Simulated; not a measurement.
# Magnetic state of CuO (Tenorite) from several starts

A self-consistent run ends on one state, which hangs on the start. Several orders of CuO (Tenorite) are therefore started and their energies compared.

Method: PBE with U = 6 eV on Cu d; plane-wave spin-polarised DFT, collinear, PAW, self-consistent single point; PAW set soft_1.

### 1. The structure

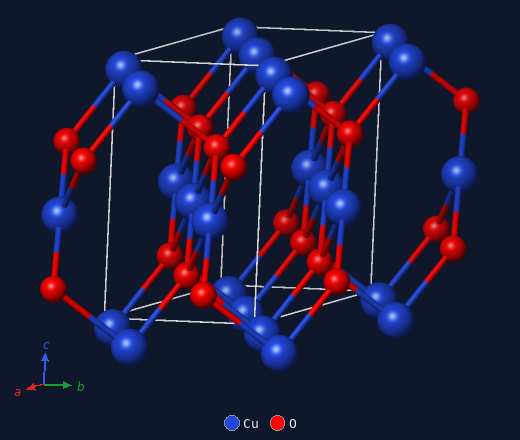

The cell as given, slightly off an axis (copper blue, oxygen red). 2×2×1 cells are drawn. This picture shows the conventional cell, with its axes. Some periodic images of atoms are drawn too.

As a file:

```cif
data_structure
_symmetry_space_group_name_H-M 'C2/c'
_symmetry_Int_Tables_number 15
_cell_length_a 4.6837
_cell_length_b 3.4226
_cell_length_c 5.1288
_cell_angle_alpha 90.000
_cell_angle_beta 99.540
_cell_angle_gamma 90.000
_cell_volume 81.08
loop_
_atom_site_label
_atom_site_type_symbol
_atom_site_symmetry_multiplicity
_atom_site_Wyckoff_symbol
_atom_site_fract_x
_atom_site_fract_y
_atom_site_fract_z
_atom_site_occupancy
Cu1 Cu 4 c 0.25000 0.25000 0.00000 1
O1 O 4 e 0.50000 0.91840 0.25000 1
```

### 2. Run 1 (ferro ++)

The first start has every moment pointing the same way.

Contents of input.yaml:

```yaml
crystal:
  lattice:
    - [2.34185, -1.7113, 0.0]
    - [2.34185, 1.7113, 0.0]
    - [-0.8500274268, 0.0, 5.0578693947]
  atoms:
    - { symbol: Cu, position: [0.0, 0.5, 0.0], spin: 1.0 }
    - { symbol: Cu, position: [0.5, 0.0, 0.5], spin: 1.0 }
    - { symbol: O, position: [0.5816, 0.4184, 0.25] }
    - { symbol: O, position: [0.4184, 0.5816, 0.75] }
magnetization:
  spin_polarized: true
kpoints:
  mp_grid: { grid: [8, 8, 8] }
hamiltonian:
  xc: pbe
  hubbard:
    sites: [{ species: Cu, l: d, u_eff: 6.0 }]
    projectors: ortho-atomic
  pseudopotentials: { kind: paw, paw: { folder: soft_1 } }
scf:
  occupations: { method: fermi_dirac, width: 0.05 }
checkpoint:
  write: ground.run
  compress: false
  write_wavefunctions: false
  write_every: 100000
```

Run with:

```sh
$ dft run input.yaml --threads 4 --pin off --max-ram 8192MiB --backend cpu --events-out ev --progress --plain --runs-dir out
```

Numbers of over 12 decimals in the logs are rounded to 6 here.

Log:

```text
Engine: dft, x86_64-unknown-linux-gnu
Pseudopotentials: kind: paw
Pseudopotential: Cu, paw, valence charge 19, recommended cutoff 420 eV (normal), soft_1/Cu.paw
Pseudopotential: O, paw, valence charge 6, recommended cutoff 420 eV (normal), soft_1/O.paw
Functional definition: PBE
  parameter kappa = 0.804
  parameter beta = 0.066725
  exchange = pbe_x(kappa = kappa, mu = beta*pi^2/3)
  correlation = pbe_c(beta = beta)
Crystal: 4 atoms, lattice volume = 40.540 Å³
Basis set: ecut = 420 eV, 787 PW (Γ)
Bands: 32, of which v1, the nominal top of the filled ones, is band 25 counted from 1 (24 counted from 0)
Symmetry: 4 space group operations
Space group: C2/c (ITA 15), of the structure as read, at distance tolerance 3.4e-5 Å
Magnetic group: BNS 15.85 (UNI 92), of the structure as read, at distance tolerance 3.4e-5 Å
k-points: 150 of 512
Non-local potential: Cu, projectors of the file, l = 0: 3, l = 1: 2, l = 2: 3, l = 3: 1
Non-local potential: O, projectors of the file, l = 0: 2, l = 1: 2, l = 2: 1
PAW form: soft (Blöchl's): semilocal exchange-correlation on the pseudo side does not see the compensation charge
PAW one-centre angular grid: Cu, 590 points (default); XC on 64 Gauss nodes
PAW one-centre angular grid: O, 110 points (default); XC on 64 Gauss nodes
Initial density: superposition of atomic densities (chi_scale 0.1, normalization cell, long waves kept (reshape's long-wave potential 0.00 eV rms))
Starting moments: Σ|m| = 2 μB on 2 of 4 sites
Initial wavefunctions: pseudopotential atomic-orbital guess
Functional: x = pbe(κ = 0.804, μ = 0.219515), c = pbe(β = 0.066725)
SCF iter   1: F=—  HF=-14379.338313 eV  |F-HF|=—  |Δ(HF+E_count)|=         —  Δρ=1.30e-1 (↑7.12e-2 ↓1.30e-1)  dr2=1.97e0  dr2_m=3.36e0  M=0.450 μB ∫|m|=0.493 μB  β_m=0.30  ethr=3.10e-3  ⟨swp⟩=5.2  Hψ=33139  notcnv=0  defer=49
preconditioner: auto → Kerker (q_TF=auto, 2.825 Å⁻¹)  [metal: Δε(μ)=0.009 eV  Ē_g=14.744 eV  σ=0.050 eV  W_gap=0.04  n_scr=20 (ndim 8)  ℏωp=34.0 eV  f_vac=0.000  D(μ)=1.92/eV (n_scr^D=20)]
spin=Collinear: Kerker preconditioning applied to the charge; magnetization (m = ρ↑ − ρ↓) channel mixes plain (no charge-response kernel on spin).
SCF iter   2: F=—  HF=-14379.339987 eV  |F-HF|=—  |Δ(HF+E_count)|=   1.67e-3  Δρ=6.67e-2 (↑6.67e-2 ↓6.36e-2)  dr2=1.37e-1  dr2_m=1.44e0  M=0.553 μB ∫|m|=0.592 μB  β_m=0.30  ethr=3.10e-3  ⟨swp⟩=2.6  Hψ=16404  notcnv=0  defer=497
SCF iter   3: F=—  HF=-14379.596736 eV  |F-HF|=—  |Δ(HF+E_count)|=   2.57e-1  Δρ=4.97e-2 (↑4.97e-2 ↓4.15e-2)  dr2=7.80e-2  dr2_m=6.96e-1  M=0.582 μB ∫|m|=0.616 μB  β_m=0.30  ethr=2.75e-4  ⟨swp⟩=2.0  Hψ=15475  notcnv=0  defer=497
SCF iter   4: F=—  HF=-14379.839116 eV  |F-HF|=—  |Δ(HF+E_count)|=   2.42e-1  Δρ=3.37e-2 (↑3.37e-2 ↓2.47e-2)  dr2=3.12e-2  dr2_m=3.13e-1  M=0.626 μB ∫|m|=0.656 μB  β_m=0.30  ethr=1.56e-4  ⟨swp⟩=2.0  Hψ=16484  notcnv=0  defer=497
SCF iter   5: F=—  HF=-14379.894620 eV  |F-HF|=—  |Δ(HF+E_count)|=   5.55e-2  Δρ=2.46e-2 (↑2.46e-2 ↓1.46e-2)  dr2=3.39e-2  dr2_m=1.41e-1  M=0.663 μB ∫|m|=0.690 μB  β_m=0.30  ethr=6.24e-5  ⟨swp⟩=2.4  Hψ=14545  notcnv=0  defer=497
SCF iter   6: F=—  HF=-14379.919958 eV  |F-HF|=—  |Δ(HF+E_count)|=   2.53e-2  Δρ=1.50e-2 (↑1.50e-2 ↓1.21e-2)  dr2=5.81e-3  dr2_m=6.73e-2  M=0.685 μB ∫|m|=0.711 μB  β_m=0.30  ethr=6.24e-5  ⟨swp⟩=1.9  Hψ=11404  notcnv=0  defer=497
SCF iter   7: F=—  HF=-14379.935633 eV  |F-HF|=—  |Δ(HF+E_count)|=   1.57e-2  Δρ=1.23e-2 (↑6.95e-3 ↓1.23e-2)  dr2=6.67e-3  dr2_m=3.38e-2  M=0.700 μB ∫|m|=0.725 μB  β_m=0.30  ethr=1.16e-5  ⟨swp⟩=2.0  Hψ=15784  notcnv=0  defer=496
SCF iter   8: F=—  HF=-14379.946099 eV  |F-HF|=—  |Δ(HF+E_count)|=   1.05e-2  Δρ=6.23e-3 (↑5.42e-3 ↓6.23e-3)  dr2=4.89e-4  dr2_m=1.24e-2  M=0.741 μB ∫|m|=0.765 μB  β_m=1.00  ethr=1.16e-5  ⟨swp⟩=1.5  Hψ=11667  notcnv=0  defer=496
SCF iter   9: F=—  HF=-14379.952539 eV  |F-HF|=—  |Δ(HF+E_count)|=   6.44e-3  Δρ=2.87e-3 (↑2.87e-3 ↓2.49e-3)  dr2=1.02e-3  dr2_m=2.32e-3  M=0.796 μB ∫|m|=0.824 μB  β_m=1.00  ethr=9.79e-7  ⟨swp⟩=2.0  Hψ=16763  notcnv=0  defer=496
SCF iter  10: F=—  HF=-14379.959721 eV  |F-HF|=—  |Δ(HF+E_count)|=   7.18e-3  Δρ=3.11e-3 (↑2.65e-3 ↓3.11e-3)  dr2=2.76e-3  dr2_m=2.25e-3  M=0.850 μB ∫|m|=0.877 μB  β_m=1.00  ethr=9.79e-7  ⟨swp⟩=2.2  Hψ=15157  notcnv=0  defer=496
[...]
Mixer restart at iter 21: flushing history
spin-set hold released at iteration 21 (site moments' squared step at or under half its running peak, from the soft ceiling on): the magnetisation degrees of freedom join the quasi-Newton model from the next iteration; the mixer history was flushed
SCF iter  22: F=—  HF=-14380.147628 eV  |F-HF|=—  |Δ(HF+E_count)|=   1.53e-1  Δρ=1.42e-2 (↑1.42e-2 ↓1.00e-2)  dr2=2.01e-1  dr2_m=2.03e-3  M=1.986 μB ∫|m|=2.040 μB  β_m=0.39  ethr=9.79e-7  ⟨swp⟩=4.0  Hψ=27272  notcnv=0  defer=517
SCF iter  23: F=—  HF=-14380.124087 eV  |F-HF|=—  |Δ(HF+E_count)|=   2.35e-2  Δρ=7.69e-3 (↑7.69e-3 ↓5.73e-3)  dr2=5.89e-2  dr2_m=1.01e-3  M=1.986 μB ∫|m|=2.046 μB  β_m=0.47  ethr=9.79e-7  ⟨swp⟩=2.8  Hψ=21237  notcnv=0  defer=534
SCF iter  24: F=—  HF=-14380.112429 eV  |F-HF|=—  |Δ(HF+E_count)|=   1.17e-2  Δρ=3.90e-3 (↑2.56e-3 ↓3.90e-3)  dr2=5.26e-3  dr2_m=1.11e-3  M=1.982 μB ∫|m|=2.045 μB  β_m=0.69  ethr=9.79e-7  ⟨swp⟩=3.0  Hψ=19900  notcnv=0  defer=534
SCF iter  25: F=—  HF=-14380.115591 eV  |F-HF|=—  |Δ(HF+E_count)|=   3.16e-3  Δρ=2.94e-3 (↑8.85e-4 ↓2.94e-3)  dr2=1.73e-3  dr2_m=7.55e-4  M=1.976 μB ∫|m|=2.041 μB  β_m=0.85  ethr=9.79e-7  ⟨swp⟩=2.0  Hψ=18471  notcnv=0  defer=534
SCF iter  26: F=—  HF=-14380.116855 eV  |F-HF|=—  |Δ(HF+E_count)|=   1.26e-3  Δρ=5.83e-4 (↑3.18e-4 ↓5.83e-4)  dr2=9.88e-5  dr2_m=5.81e-5  M=1.966 μB ∫|m|=2.033 μB  β_m=0.86  ethr=9.79e-7  ⟨swp⟩=2.0  Hψ=15827  notcnv=0  defer=534
SCF iter  27: F=—  HF=-14380.116940 eV  |F-HF|=—  |Δ(HF+E_count)|=   8.56e-5  Δρ=3.28e-4 (↑6.14e-5 ↓3.28e-4)  dr2=3.21e-5  dr2_m=1.07e-5  M=1.968 μB ∫|m|=2.035 μB  β_m=0.93  ethr=1.98e-7  ⟨swp⟩=2.0  Hψ=13974  notcnv=0  defer=533
SCF iter  28: F=—  HF=-14380.116932 eV  |F-HF|=—  |Δ(HF+E_count)|=   8.43e-6  Δρ=8.00e-5 (↑1.58e-5 ↓8.00e-5)  dr2=2.21e-6  dr2_m=5.38e-7  M=1.968 μB ∫|m|=2.036 μB  β_m=0.97  ethr=6.42e-8  ⟨swp⟩=2.0  Hψ=15893  notcnv=0  defer=533
SCF iter  29: F=—  HF=-14380.116932 eV  |F-HF|=—  |Δ(HF+E_count)|=   3.81e-7  Δρ=1.10e-5 (↑4.82e-6 ↓1.10e-5)  dr2=3.33e-8  dr2_m=1.18e-8  M=1.968 μB ∫|m|=2.036 μB  β_m=0.98  ethr=2.00e-10  ⟨swp⟩=1.8  Hψ=25657  notcnv=0
SCF iter  30: F=-14380.116932 eV  HF=-14380.116932 eV  |F-HF|=5.73e-9  |Δ(HF+E_count)|=   7.92e-8  Δρ=8.49e-6 (↑2.20e-6 ↓8.49e-6)  dr2=2.92e-8  dr2_m=4.38e-9  M=1.968 μB ∫|m|=2.036 μB  ethr=6.67e-11  ⟨swp⟩=2.0  Hψ=18306  notcnv=0
SCF 1 converged in 30 iterations: F = -14380.116932 eV  dr2 = 2.92e-8
  greatest PAW one-centre occupation: 1.000 electrons in one spin orbital (limit 2), on the Cu atom at site 1 (counted from 0), in its partial waves of l = 0
SCF converged after 30 iterations
Magnetization: 1.9682 μB (25.9841 up, 24.0159 down)
Absolute magnetization: 2.0129 μB (∫|ρ↑−ρ↓|, with the PAW one-centre terms)
Spin contamination: 0.0042 ħ² per cell (⟨S²⟩ above its minimum at these occupations)
Per-site moments (μB) at R_I (Å): [(0.628428, 0.804694), (0.628428, 0.804694), (0.323336, 0.804694), (0.323336, 0.804694)]
Free energy (F): -14380.116932 eV
Harris-Foulkes:  -14380.116932 eV  (|F-HF|=5.73e-9)
Internal energy: -14380.113568 eV  (E = F + TS)
E sigma→0 (E₀):  -14380.115250 eV
Entropy (-TS):   -0.003365 eV (-0.841 meV/atom)
Fermi energy:    11.544990 eV
--- Per-component energies (eV) ---
  E_band       = -924.538751
  E_kinetic    = 850.598492
  E_local      = -10556.015524  (includes V_loc(G=0)·N_el)
  E_nonlocal   = 1883.675984
  E_hartree    = 4429.541050
  E_xc         = -278.442185
  E_vxc        = -357.308586  (∫ρ·V_xc dr)
  E_hubbard    = 1.809710  (on-site DFT+U / exact-exchange correction)
  E_vhub       = -52.708885  (the Hubbard potential's part of the band-sum identity)
  E_paw        = -3946.956932  (= ΣΔE_a)
  E_vpaw       = -1551.880853  (= ΣTr[D̂ρ^β])
  E_aug_tail   = 0.003771  (compensation charges beyond the density's cutoff)
  E_ewald      = -6764.327933
  E_smearing   = -0.003365  (= −TS)
  E_closure    = -0.000000  (closes the sum)
  Σ components = -14380.116932   (vs F -14380.116932, Δ=0.00e0)
Occupation matrices written to <dir>
```

Run time: 10 s. Hardware: 4 threads of Intel Xeon at 2.60GHz (Ice Lake), shared host; peak memory 0.64 GiB; 38 s of CPU time.

In the SCF lines HF is the Harris–Foulkes energy and dr2 the Hartree energy of the density residual, in eV; the loop may stop once dr2 is under the threshold and the program's other checks hold. Hψ counts applications of the Hamiltonian.

Site moment by atom:

```
atom  site moment (μB)
 Cu1             0.628
 Cu2             0.628
  O3             0.323
  O4             0.323
```

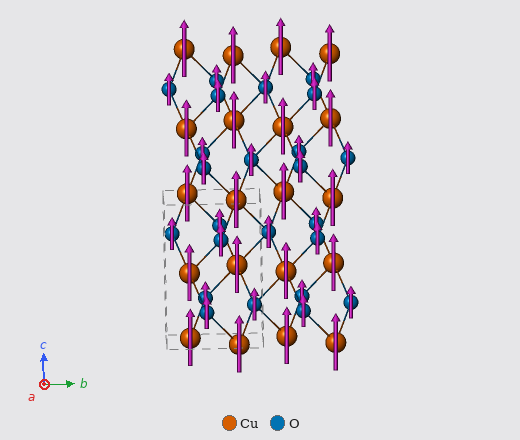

Site moment as arrows, the longest 0.628 μB. Up and down stand for the sign. Arrows give size and sign along the axis of quantisation, drawn up and down the page. 1×2×2 conventional cells are drawn. Some periodic images of atoms are drawn too.

The run ends ferromagnetic, with moments up to 0.628 μB.

### 3. Run 2 (antiferro +−)

Opposed moments come next; the k mesh has the same density, so that energies compare.

The shells start from the occupation matrices of the lowest run so far, in the hope that the orders share one orbital state.

Contents of input.yaml:

```yaml
crystal:
  lattice:
    - [2.34185, -1.7113, 0.0]
    - [2.34185, 1.7113, 0.0]
    - [-0.8500274268, 0.0, 5.0578693947]
  atoms:
    - { symbol: Cu, position: [0.0, 0.5, 0.0], spin: 1.0 }
    - { symbol: Cu, position: [0.5, 0.0, 0.5], spin: -1.0 }
    - { symbol: O, position: [0.5816, 0.4184, 0.25] }
    - { symbol: O, position: [0.4184, 0.5816, 0.75] }
magnetization:
  spin_polarized: true
kpoints:
  mp_grid: { grid: [8, 8, 8] }
hamiltonian:
  xc: pbe
  hubbard:
    occupation_matrices:
      a0_more:
        matrix:
          - [0.9969, -0.0009, -0.001, -0.0008, 0.003]
          - [-0.0009, 0.9943, 0.0015, -0.0017, 0.002]
          - [-0.001, 0.0015, 0.9952, 0.0, 0.0033]
          - [-0.0008, -0.0017, 0.0, 0.997, 0.0022]
          - [0.003, 0.002, 0.0033, 0.0022, 0.9891]
      a0_less:
        matrix:
          - [0.9952, 0.0034, -0.0047, 0.0005, 0.0043]
          - [0.0034, 0.6575, 0.2395, -0.1122, -0.0461]
          - [-0.0047, 0.2395, 0.8245, 0.0781, 0.0384]
          - [0.0005, -0.1122, 0.0781, 0.9581, -0.0135]
          - [0.0043, -0.0461, 0.0384, -0.0135, 0.9789]
      a1_more:
        matrix:
          - [0.9969, -0.0009, 0.001, -0.0008, -0.003]
          - [-0.0009, 0.9943, -0.0015, -0.0017, -0.002]
          - [0.001, -0.0015, 0.9952, 0.0, 0.0033]
          - [-0.0008, -0.0017, 0.0, 0.997, -0.0022]
          - [-0.003, -0.002, 0.0033, -0.0022, 0.9891]
      a1_less:
        matrix:
          - [0.9952, 0.0034, 0.0047, 0.0005, -0.0043]
          - [0.0034, 0.6575, -0.2395, -0.1122, 0.0461]
          - [0.0047, -0.2395, 0.8245, -0.0781, 0.0384]
          - [0.0005, -0.1122, -0.0781, 0.9581, 0.0135]
          - [-0.0043, 0.0461, 0.0384, 0.0135, 0.9789]
    sites:
      - { site: 0, l: d, u_eff: 6.0, starting_ns: [{ spin: up, occupation_matrix: a0_more }, { spin: down, occupation_matrix: a0_less }] }
      - { site: 1, l: d, u_eff: 6.0, starting_ns: [{ spin: up, occupation_matrix: a1_less }, { spin: down, occupation_matrix: a1_more }] }
    projectors: ortho-atomic
  pseudopotentials: { kind: paw, paw: { folder: soft_1 } }
scf:
  occupations: { method: fermi_dirac, width: 0.05 }
  lower_state_search: "off"
checkpoint:
  write: ground.run
  compress: false
  write_wavefunctions: false
  write_every: 100000
```

Log:

```text
[...]
Crystal: 4 atoms, lattice volume = 40.540 Å³
Basis set: ecut = 420 eV, 787 PW (Γ)
Bands: 32, of which v1, the nominal top of the filled ones, is band 25 counted from 1 (24 counted from 0)
Symmetry: 2 space group operations
[...]
k-points: 260 of 512
[...]
Starting moments: Σ|m| = 2 μB on 2 of 4 sites
Starting magnetic order: altermagnet, d-wave, bulk spin-momentum locking; spin-degenerate plane through Γ normal to [1 -1 0] of the run's lattice
[...]
iter 1 solved again at ethr=6.63e-4 eV; its pass at ethr=3.10e-3 eV (dr2=3.32e-1 eV) is discarded
SCF iter   1: F=—  HF=-14379.585087 eV  |F-HF|=—  |Δ(HF+E_count)|=         —  Δρ=5.89e-2 (↑5.89e-2 ↓5.89e-2)  dr2=3.32e-1  dr2_m=9.11e-1  M=-0.000 μB ∫|m|=1.386 μB  β_m=0.30  ethr=6.63e-4  ⟨swp⟩=1.9  Hψ=78273  notcnv=0
[...]
spin=Collinear: Resta preconditioning applied to the charge; magnetization (m = ρ↑ − ρ↓) channel mixes plain (no charge-response kernel on spin).
SCF iter   2: F=—  HF=-14379.881961 eV  |F-HF|=—  |Δ(HF+E_count)|=   2.97e-1  Δρ=4.14e-2 (↑4.14e-2 ↓4.14e-2)  dr2=2.59e-1  dr2_m=3.97e-1  M=-0.000 μB ∫|m|=1.455 μB  β_m=0.30  ethr=6.63e-4  ⟨swp⟩=2.0  Hψ=20188  notcnv=0
[...]
SCF iter  10: F=—  HF=-14380.256123 eV  |F-HF|=—  |Δ(HF+E_count)|=   1.44e-3  Δρ=3.34e-4 (↑3.34e-4 ↓3.34e-4)  dr2=3.66e-5  dr2_m=3.02e-5  M=0.000 μB ∫|m|=1.483 μB  β_m=0.30  ethr=3.09e-8  ⟨swp⟩=2.0  Hψ=28784  notcnv=0  defer=850
[...]
spin-set hold released at iteration 10 (site moments contracting): the magnetisation degrees of freedom join the quasi-Newton model from the next iteration; the mixer history was flushed
SCF iter  11: F=—  HF=-14380.256845 eV  |F-HF|=—  |Δ(HF+E_count)|=   7.23e-4  Δρ=2.50e-4 (↑2.50e-4 ↓2.50e-4)  dr2=1.02e-5  dr2_m=2.00e-5  M=0.000 μB ∫|m|=1.483 μB  β_m=0.65  ethr=3.09e-8  ⟨swp⟩=2.0  Hψ=28756  notcnv=0  defer=850
[...]
SCF iter  17: F=-14380.257639 eV  HF=-14380.257639 eV  |F-HF|=2.58e-9  |Δ(HF+E_count)|=   2.53e-8  Δρ=1.36e-6 (↑1.36e-6 ↓1.34e-6)  dr2=5.15e-10  dr2_m=2.15e-10  M=-0.000 μB ∫|m|=1.482 μB  ethr=8.28e-11  ⟨swp⟩=1.0  Hψ=41468  notcnv=0
SCF 1 converged in 17 iterations: F = -14380.257639 eV  dr2 = 5.15e-10
[...]
SCF converged after 17 iterations
an eigenvalue changed by more than its tolerance at an iteration that met the thresholds in force, so the SCF went on 1 time: the last check found none over its tolerance
Magnetization: -0.0000 μB (25.0000 up, 25.0000 down)
Absolute magnetization: 1.4711 μB (∫|ρ↑−ρ↓|, with the PAW one-centre terms)
[...]
Per-site moments (μB) at R_I (Å): [(0.555258, 0.804694), (-0.555258, 0.804694), (3.547018229452443e-8, 0.804694), (3.547018242702394e-8, 0.804694)]
Free energy (F): -14380.257639 eV
[...]
Internal energy: -14380.257539 eV  (E = F + TS)
E sigma→0 (E₀):  -14380.257589 eV
Entropy (-TS):   -0.000100 eV (-0.025 meV/atom)
Fermi energy:    11.596483 eV
[...]
--- Specified on-site occupations, and those of the state reported ---
  electrons in the specified blocks: 18.7734 specified, 18.8242 found
  site 0 (l=d) ↓: largest change of an orbital's occupation 0.0372; electrons 4.4142 specified, 4.4530 found; spectral distance 0.0309
  site 1 (l=d) ↑: largest change of an orbital's occupation 0.0372; electrons 4.4142 specified, 4.4530 found; spectral distance 0.0309
[...]
Occupation matrices written to <dir>
```

The job ended after 12 s (4 threads; peak memory 0.82 GiB).

Site moment by atom:

```
atom  site moment (μB)
 Cu1             0.555
 Cu2            -0.555
  O3             0.000
  O4             0.000
```

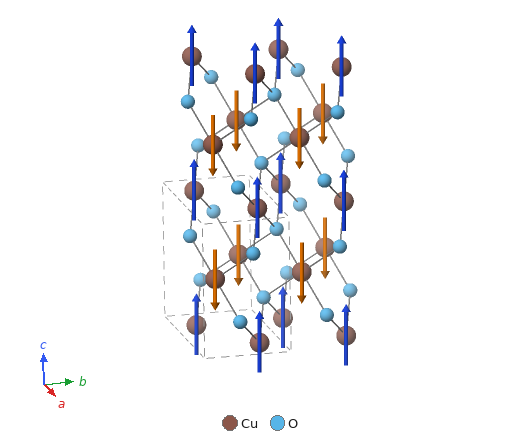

Site moment as arrows, the longest 0.555 μB. Up and down stand for the sign. Arrows give size and sign along the axis of quantisation, drawn up and down the page. The two directions have two colours. 1×2×2 conventional cells are drawn. Some periodic images of atoms are drawn too.

The run ends antiferromagnetic, with moments up to 0.555 μB, 35.2 meV an atom below the first run in free energy.

[end of part 1 of 3]

[Logs and program files are shortened in this print: banners, set-up blocks, solver, clock and traceback lines can be left out without a mark of their own.]

[Logs are printed without paths, hosts, clocks, repeated set-up lines and the standing remarks that a program may print on its own settings, such as how far it seeks lower states.]

[Hosts, paths, dates, database ids (printed as entryN), source tags and the programs' standing remarks are cut or masked in the printed files.]

[Where a cell is said to come from a database of computed structures, the database is the Materials Project.]
